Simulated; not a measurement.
# CsI (Pm-3m): from the cell to its phonons, part 2 of 2

Aim: the vibrations of CsI (Pm-3m), their spectra, and whether the structure is stable.

DFT PBEsol, scalar-relativistic, plane waves, PAW.

So far. Step 3 (Relaxing to small forces for the phonons): The forces vanish by symmetry and the pressure is 0.000 GPa, within the tolerances set. The cell now holds 45.78 Å³/atom. The relaxed cell has a = 4.507 Å (conventional setting).

## 4. Linear response at the zone centre

The zone centre is the only wavevector solved here; it holds the modes that light can see, as far as symmetry allows. The response to a homogeneous field gives the Born charges and the dielectric tensor.

Input file input.yaml:

```yaml
crystal:
  lattice:
    - [4.5070987057, 0.0, 0.0]
    - [0.0, 4.5070987057, 0.0]
    - [0.0, 0.0, 4.5070987057]
  atoms:
    - { symbol: Cs, position: [0.0, 0.0, 0.0] }
    - { symbol: I, position: [0.5, 0.5, 0.5] }
kpoints:
  mp_grid: { grid: [6, 6, 6] }
hamiltonian:
  xc: pbesol
scf:
  occupations: { method: fixed }
output:
  eigenvalues: true
phonons:
  method: dfpt
  dielectric: true
  rigid_motions: translations
```

Launch:

```console
$ dft run input.yaml --threads 4 --pin off --max-ram 7168MiB --backend cpu --events-out ev --progress --plain --runs-dir out
```

Numbers of over 12 decimals in the logs are rounded to 6 here.

What it wrote:

```text
[...]
Crystal: 2 atoms, lattice volume = 91.557 Å³
Basis set: ecut = 420 eV, 1791 PW (Γ), exchange–correlation on 64×64×64 points (8 copies of the dense FFT grid, shifted against one another)
Bands: 17, of which v1, the nominal top of the filled ones, is band 13 counted from 1 (12 counted from 0)
Symmetry: 48 space group operations
k-points: 40 of 216 (irreducible under 8 space group operations, time reversal used)
[...]
SCF iter   1: F=—  HF=-13021.172273 eV  |F-HF|=—  |Δ(HF+E_count)|=         —  Δρ=1.66e-3  dr2=3.14e-3  ethr=1.77e-3  ⟨swp⟩=6.0  Hψ=3215  notcnv=0  defer=69
[...]
SCF iter   7: F=-13021.172855 eV  HF=-13021.172855 eV  |F-HF|=1.09e-11  |Δ(HF+E_count)|=   1.34e-9  Δρ=1.92e-7  dr2=4.17e-11  ethr=1.00e-12  ⟨swp⟩=9.9  Hψ=5196  notcnv=0
SCF 1 converged in 7 iterations: F = -13021.172855 eV  dr2 = 4.17e-11
[...]
DFPT response loops at Γ: preconditioner auto → none (the input reference at scf.mixing.eps_inf says where Resta's filter doesn't serve); β = 0.50; Broyden in place of MSR1
── the response to a field inside a basis, on 6×6×6 k-points: an SCF that follows is theirs, and a resumed run solves both again ──
Bands: 14, of which v1, the nominal top of the filled ones, is band 13 counted from 1 (12 counted from 0)
k-points: 10 of 216
[...]
Eigensolver: Dense (10 Hₖ)
SCF iter   1: F=—  HF=-13021.171151 eV  |F-HF|=—  |Δ(HF+E_count)|=         —  Δρ=5.37e-5  dr2=5.45e-7  ethr=1.00e-1
[...]
SCF iter   3: F=-13021.171153 eV  HF=-13021.171153 eV  |F-HF|=1.27e-8  |Δ(HF+E_count)|=   3.63e-7  Δρ=4.89e-6  dr2=8.59e-9  ethr=5.25e-10
SCF 1 converged in 3 iterations: F = -13021.171153 eV  dr2 = 8.59e-9
[...]
SCF converged after 7 iterations
Free energy (F): -13021.172855 eV
[...]
Internal energy: -13021.172855 eV  (E = F + TS)
E sigma→0 (E₀):  -13021.172855 eV
Fermi energy:    4.228315 eV
[...]
--- Band table (eV; the first three rows and the last of 40) ---
  k-point 0: bands = [... 9 lower, -2.7445, 4.1492, 4.1492, 4.1492, 8.0736, 8.2611, 8.2611, 12.0810]
  k-point 1: bands = [... 9 lower, -2.7254, 3.6279, 4.1045, 4.1045, 8.4325, 8.6494, 8.9515, 11.9713]
  k-point 2: bands = [... 9 lower, -2.6866, 2.8565, 4.0121, 4.0121, 8.9096, 9.8646, 10.3505, 11.6081]
  k-point 39: bands = [... 9 lower, -3.0317, 2.8016, 2.8016, 2.8016, 11.4279, 11.4279, 11.4279, 12.2418]
--- Phonons (Γ-DFPT): 2 representative perturbations + reference, on 40 of 216 k-points (Σ response iterations 5) ---
  k mesh reduced under 8 symmetry operations, with k and −k counted as one. Each operation leaves every solved perturbation unchanged. A smaller set is not considered because the run solves the response to a homogeneous field
  ASR residual: 3.563e-5 → 0.000e0 eV/Å²; symmetrization residual: 3.393e-5 eV/Å²
  ASR residual per site (eV/Å²): 2.58e-5 3.56e-5
  Γ frequencies (cm⁻¹): 0.00 0.00 0.00 58.32 58.32 58.32
  ε∞ (high-frequency dielectric tensor):
        3.497435     0.000000     0.000000
        0.000000     3.497435     0.000000
        0.000000     0.000000     3.497435
  ε⁰ (static dielectric tensor: ions relaxed, cell fixed):
        7.745845    -0.000000     0.000000
       -0.000000     7.745845     0.000000
        0.000000     0.000000     7.745845
  ε⁰ − ε∞ (ionic part):
        4.248409    -0.000000     0.000000
       -0.000000     4.248409     0.000000
        0.000000     0.000000     4.248409
  softest optical mode at Γ: 58.32 cm⁻¹; the repairs (sum rule, projections) moved no ω² at Γ by more than (0.72 cm⁻¹)²
  Born effective charges Z* (e; rows j = field, columns β = displacement):
    site 0:
         1.32113    0.00000    0.00000
        -0.00000    1.32113    0.00000
         0.00000    0.00000    1.32113
    site 1:
        -1.32113   -0.00000   -0.00000
         0.00000   -1.32113   -0.00000
         0.00000   -0.00000   -1.32113
  Z* charge neutrality: 3.993e-3 e pre-enforcement
  solved inside a basis spanned on kpoints, on 6×6×6 k-points, its susceptibility summed on 10×10×10: ε∞ is read to err by 9.1e-3, Z* by 2.0e-2 e (field_mesh: kpoints solves on kpoints); Z* is corrected for what the basis lacks
  optical modes at Γ without the LO–TO term, one row a degenerate level:
      ω (cm⁻¹)  modes    IR ((D/Å)²/amu)
         58.32      3             1.8608
  optical modes at Γ + LO–TO along q̂ = [1.0000, 0.0000, 0.0000]:
      ω (cm⁻¹)  modes    IR ((D/Å)²/amu)
         58.32      2             1.2406
         86.79      1             0.6203
  optical modes at Γ + LO–TO along q̂ = [0.0000, 1.0000, 0.0000]:
      ω (cm⁻¹)  modes    IR ((D/Å)²/amu)
         58.32      2             1.2406
         86.79      1             0.6203
  optical modes at Γ + LO–TO along q̂ = [0.0000, 0.0000, 1.0000]:
      ω (cm⁻¹)  modes    IR ((D/Å)²/amu)
         58.32      2             1.2406
         86.79      1             0.6203
```

Elapsed: 10 s, on 4 threads of Arm Neoverse V2, shared host; peak memory 0.59 GiB; 36 s of CPU time.

The column dr2 measures how far the density is from self-consistency, as an energy; F and HF (Harris–Foulkes) agree once it is small.

This step gave:

* sum-rule residual before enforcement: 3.56e-5 eV/Å²
* miss of the charge sum rule: 0.003993 e
* estimated error of the dielectric tensor: 0.009125
* estimated error of the Born charges: 0.02044 e
* point group: m-3m
* highest optical mode at the zone centre (no LO-TO term): 58.32 cm⁻¹
* lowest optical zone-centre mode: 58.32 cm⁻¹
* mean high-frequency dielectric constant: 3.497
* largest Born charge (third of the trace): 1.321 e
* mean static dielectric constant: 7.746
* top of the zone-centre spectrum with the field: 86.79 cm⁻¹

Without the LO-TO term. Patterns of degenerate modes are one choice out of their space. Modes at Γ, with each element's share of the kinetic energy:

```tsv
mode	frequency (cm⁻¹)	symmetry	Cs %	I %
1	0.0	acoustic	51	49
2	0.0	acoustic	51	49
3	0.0	acoustic	51	49
4	58.3	T1u	49	51
5	58.3	T1u	49	51
6	58.3	T1u	49	51
```

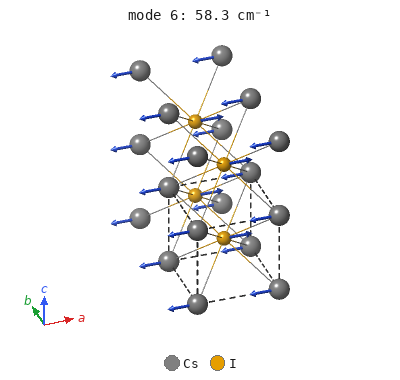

Displacement patterns of mode 6 at Γ; arrows are exaggerated. 1×2×2 cells are drawn. Some periodic images of atoms are drawn too.

Optical modes at the zone centre, without and with the macroscopic field of the longitudinal modes; each column is sorted by frequency, so a row need not hold one and the same mode. Modes with and without the field, by row:

```tsv
rank among optical modes	no field (cm⁻¹)	q along (1, 0, 0) (cm⁻¹)
1	58.3	58.3
2	58.3	58.3
3	58.3	86.8
```

Born charge (rows field, columns displacement) (e), principal values of the symmetric part by kind of site:

```tsv
atom	atoms with these values	low	middle	high	mean
Cs1	1	1.32	1.32	1.32	1.32
I2	1	-1.32	-1.32	-1.32	-1.32
```

In full for I2:

```
-1.32  0.00  0.00
 0.00 -1.32  0.00
 0.00  0.00 -1.32
```

High-frequency dielectric tensor:

```
3.50 0.00 0.00
0.00 3.50 0.00
0.00 0.00 3.50
```

Static dielectric tensor (ions relaxed, fixed cell):

```
7.75 0.00 0.00
0.00 7.75 0.00
0.00 0.00 7.75
```

Transverse modes. Lines of the infrared spectrum (strongest = 100):

```tsv
position (cm⁻¹)	label	relative intensity
58	T1u	100
```

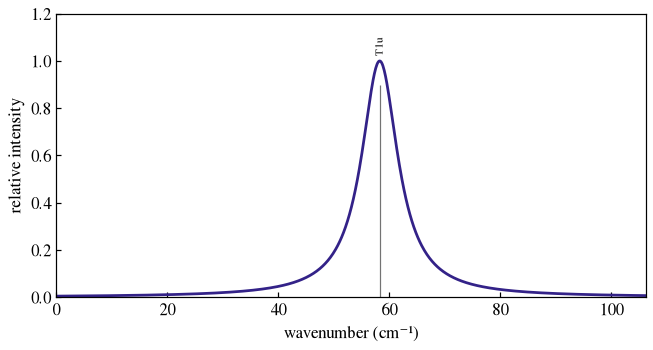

The infrared spectrum, broadened with Lorentzians of width 8 cm⁻¹; bars mark the lines.

Before it was imposed, the acoustic sum rule was missed by 3.6e-5 eV/Å² and the charge sum rule by 0.0040 e. Small misses are needed for a sound result but don't prove that mesh and cutoff are converged. The lowest optical mode is real, 58.3 cm⁻¹.

## 5. Results

```
space group after relaxation (within 0.01 Å)            : Pm-3m
volume per atom                                         : 45.8 Å³
gap on the k-mesh                                       : 3.85 eV
highest optical mode at the zone centre (no LO-TO term) : 58.3 cm⁻¹
top of the zone-centre spectrum with the field          : 86.8 cm⁻¹
lowest optical zone-centre mode                         : 58.3 cm⁻¹
mean high-frequency dielectric constant                 : 3.50
mean static dielectric constant                         : 7.75
largest Born charge (third of the trace)                : 1.32 e
imaginary modes at Γ (the only wavevector solved)       : none
```

In words: The structure is stable against zone-centre distortions, since no mode there is imaginary; other wavevectors were not solved, so zone-boundary instabilities are untested. Without the field, the optical modes at Γ form one degenerate level at 58 cm⁻¹. No dispersion was computed. With the macroscopic field of the longitudinal modes the top of the zone-centre spectrum lies at 87 cm⁻¹, against 58 cm⁻¹ without it. Lattice motion raises the mean dielectric constant from 3.497 to 7.746. The strongest infrared line is at 58 cm⁻¹. Spin-orbit coupling is left out, which can matter for the heavy elements here. These are harmonic frequencies at zero temperature: anharmonic shifts, linewidths and thermal expansion are left out.

[Logs are printed without paths, hosts, clocks, repeated set-up lines and the standing remarks that a program may print on its own settings, such as how far it seeks lower states.]

[Hosts, paths, dates, database ids (printed as entryN), source tags and the programs' standing remarks are cut or masked in the printed files.]
